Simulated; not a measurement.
# Where O_i (4-fold void) puts its levels in the gap of In2O3 (R-3c), part 2 of 2

Wanted: the transition levels of a self-interstitial in In2O3 (R-3c), from a cell of 80 host atoms with 1 O put in.

Place-levels on r2SCAN runs: charge-transition levels and formation energies with image-charge correction and potential alignment at the atomic sites; PAW set soft_1.

So far. Step 3 (Placing the levels, r2SCAN): Under r2SCAN the gap is 1.80 eV, (+1/0) 0.40, (0/−1) 2.30 (outside the gap), (−1/−2) 1.87 (outside the gap) eV.

## (3) Placing the levels, r2SCAN (continued)

Limit set by the element alone; other compounds of these elements are not counted. Chemical potentials from the elements' reference states: O 0.00 eV, In -4.56 eV. Formation energies (O-rich), with the Fermi level at the valence top and at the conduction bottom (gap 1.80 eV):

```
charge  at valence top (eV)  at conduction bottom (eV)  correction included (eV)
    +1                 1.43                       3.23                      0.25
     0                 1.83                       1.83                      0.00
    −1                 4.13                       2.33                      0.03
    −2                 6.00                       2.40                      0.29
```

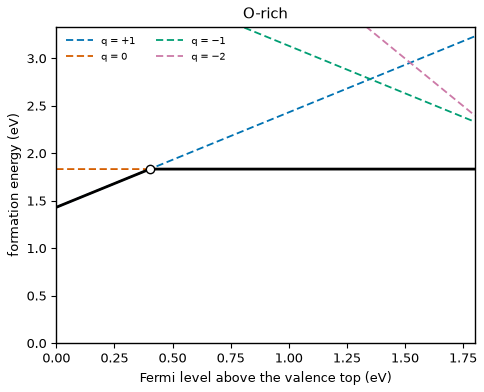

Formation energy against Fermi level; the thick line follows the lowest charge state and circles mark the transition levels.

## (4) Effect of the sampling

The relaxations' own energies give the levels at their sampling, for comparison.

File levels.relax_mesh.yaml:

```yaml
host:
  run: host.relax.run
states: [qm2.relax.run, qm2_M2.relax.run, qm1_M1.relax.run, q0.relax.run, q0_M2.relax.run, qp1_M1.relax.run]
chemical_potentials:
  O:
    energy: -565.989614
    dataset: <sha256 of the dataset>
```

Launch:

```
> dft place-levels levels.relax_mesh.yaml -- --threads 10 --pin off --max-ram 37683MiB
```

The job ended after 0.17 s (10 threads of AMD EPYC 7R13 (Zen 3), shared host).

Levels between neighbouring charges, in eV above the valence top:

```
                        gap (eV)  (+1/0)  (0/−1)  (−1/−2)
one point at (¼, ¼, ¼)      1.80    0.39    2.29     1.84
  a 2×2×2 shifted mesh      1.80    0.40    2.30     1.87
```

Going from one point at (¼, ¼, ¼) to a 2×2×2 shifted mesh moves the levels that carry no band-filling term by up to 0.03 eV and formation energies against the elements by up to 0.06 eV.

## (5) place-levels, PBEsol

PBEsol on the same structure is run to see how far the result rests on the functional, though not on the errors that semilocal functionals share; the sampling changes too, to one point at (¼, ¼, ¼), so differences hold both changes.

File qm2.pbesol/input.yaml:

```yaml
crystal:
  checkpoint: "../qm2.relax.run"
  host: checkpoint
total_charge: -2
basis:
  ecutwfc: 420
  xc_grid: 2
hamiltonian:
  xc: pbesol
  pseudopotentials: { kind: paw, paw: { folder: soft_1 }, xc_functional: pbe }
kpoints:
  mp_grid: { grid: [1, 1, 1], shift: [0.25, 0.25, 0.25] }
scf:
  occupations: { method: fermi_dirac, width: 0.01 }
  max_iter: 100
output:
  forces: true
  eigenvalues: true
  charged_corrections:
    epsilon: [5.22, 5.22, 4.98]
    static_epsilon: [12.14, 12.14, 15.15]
    defect_position: [0.232823, 0.310221, 0.176441]
  eigenstates: { localisation: true }
  populations: true
checkpoint:
  write: "../qm2.pbesol.run"
  compress: false
  write_wavefunctions: false
  write_every: 100000
```

It took 4.4 s on 1 × NVIDIA H100 80GB HBM3 with 10 threads; peak memory 1.4 GiB; 8.9 s of CPU time.

File levels.pbesol.yaml:

```yaml
host:
  run: host.pbesol.run
states: [qm2.pbesol.run, qm2_M2.pbesol.run, qm1_M1.pbesol.run, q0.pbesol.run, q0_M2.pbesol.run, qp1_M1.pbesol.run]
geometry_from:
  qm2.pbesol.run: qm2.relax.run
  qm2_M2.pbesol.run: qm2_M2.relax.run
  qm1_M1.pbesol.run: qm1_M1.relax.run
  q0.pbesol.run: q0.relax.run
  q0_M2.pbesol.run: q0_M2.relax.run
  qp1_M1.pbesol.run: qp1_M1.relax.run
  host.pbesol.run: host.relax.run
chemical_potentials:
  O:
    energy: -558.291301
    dataset: <sha256 of the dataset>
```

Launch:

```
> dft place-levels levels.pbesol.yaml -- --threads 10 --pin off --max-ram 37683MiB
```

The job ended after 0.33 s (10 threads).

Under PBEsol the gap is 1.11 eV, (+1/0) 0.31, (0/−1) 2.15 (outside the gap), (−1/−2) 1.49 (outside the gap) (with band filling) eV.

## (6) Side by side

Levels between neighbouring charges, in eV above each run's own valence top:

```
                                        gap (eV)  (+1/0)  (0/−1)  (−1/−2)  GPU time a state at this stage (restarts are quicker than cold starts)
            r2SCAN, 2×2×2 shifted mesh      1.80    0.40    2.30     1.87                                                                    14 s
PBEsol on r2SCAN structures, (¼, ¼, ¼)      1.11    0.31    2.15     1.49                                                                   6.8 s
```

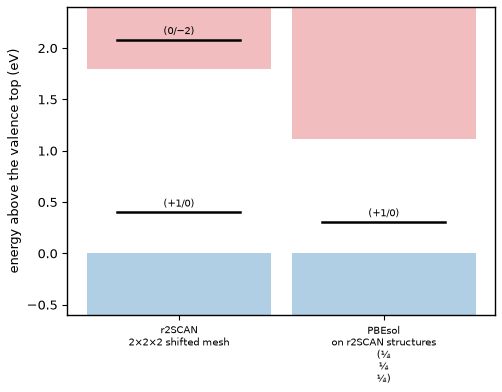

Levels between stable charges at each rung, each against its own band edges (shaded).

## (7) What came out

| Item | Value |
| --- | --- |
| gap of the host | 1.80 eV (r2SCAN) |
| level (plus 1/0) | 0.40 eV above the valence top |
| level (0/minus 1) | 2.30 eV above the valence top, past the conduction bottom, not a change between lowest states |
| level (minus 1/minus 2) | 1.87 eV above the valence top, past the conduction bottom, not a change between lowest states |
| lowest of the charges placed, just above the valence top (0.02 eV) | +1 |
| lowest of the charges placed, just below the conduction bottom (0.02 eV) | 0 |
| lowest formation energy at mid-gap of the charges run, In-rich | 4.87 eV |
| lowest formation energy at mid-gap of the charges run, O-rich | 1.83 eV |

In words: Of the charges placed (−2, −1, 0 and +1), the lowest changes at 0.40 eV (+1/0) above the valence top, in a gap of 1.80 eV. Charges above +1 were not placed, so these runs say nothing of levels that involve them. States placed: +1 at 1 μB; 0 at 0 μB and 2 μB; −1 at 1 μB; −2 at 0 μB and 2 μB. Other spin states or structures, where not listed, weren't placed. At charge −2, −1, 0 and +1 the atom put in ends up to 1.4 Å from its starting place, so the name tells the start alone and the levels can join different sites. Going from one point at (¼, ¼, ¼) to a 2×2×2 shifted mesh moves the levels that carry no band-filling term by up to 0.03 eV and formation energies against the elements by up to 0.06 eV. The program doubts the alignment of potentials for at least one state, a sign that the cell is small. Limits: r2SCAN makes the gap too small and tends to spread out bound carriers; where a gas molecule sets a chemical potential or the host's formation energy, its binding is uncorrected; spin–orbit coupling, which can matter with heavy atoms, is left out.

Computed beside measured:

| quantity | measured | PBEsol | r2SCAN |
| --- | --- | --- | --- |
| band gap (least gap of the host; the measured gap is an optical one, which needn't be the least gap) (eV) | 3.08 | 1.11 (-1.97 eV) | 1.80 (-1.28 eV) |

Measured values from pmc:11650617 (2024).

Verdict: For the band gap, of the levels listed nearest comes r2SCAN (-1.28 eV) and farthest PBEsol (-1.97 eV). Local and semilocal functionals usually give gaps below the measured ones. An optical gap can lie under the band gap by the exciton's binding. Spin-orbit coupling, left out here, can change the gap with such heavy elements. Zero-point and thermal motion shift the measured gap.

[Logs are printed without paths, hosts, clocks, repeated set-up lines and the standing remarks that a program may print on its own settings, such as how far it seeks lower states.]

[Hosts, paths, dates, database ids (printed as entryN), source tags and the programs' standing remarks are cut or masked in the printed files.]

[Where a table of states has a column of steps, it counts the stored structures, which are thinned; the runs took as many ionic steps or more.]

[A defect's name tells the site on which it was built; relaxed atoms can leave that site.]

[For some hosts the program warned that the k-mesh of the response run may be too coarse for force constants and the static dielectric constant; such warnings are not shown here.]
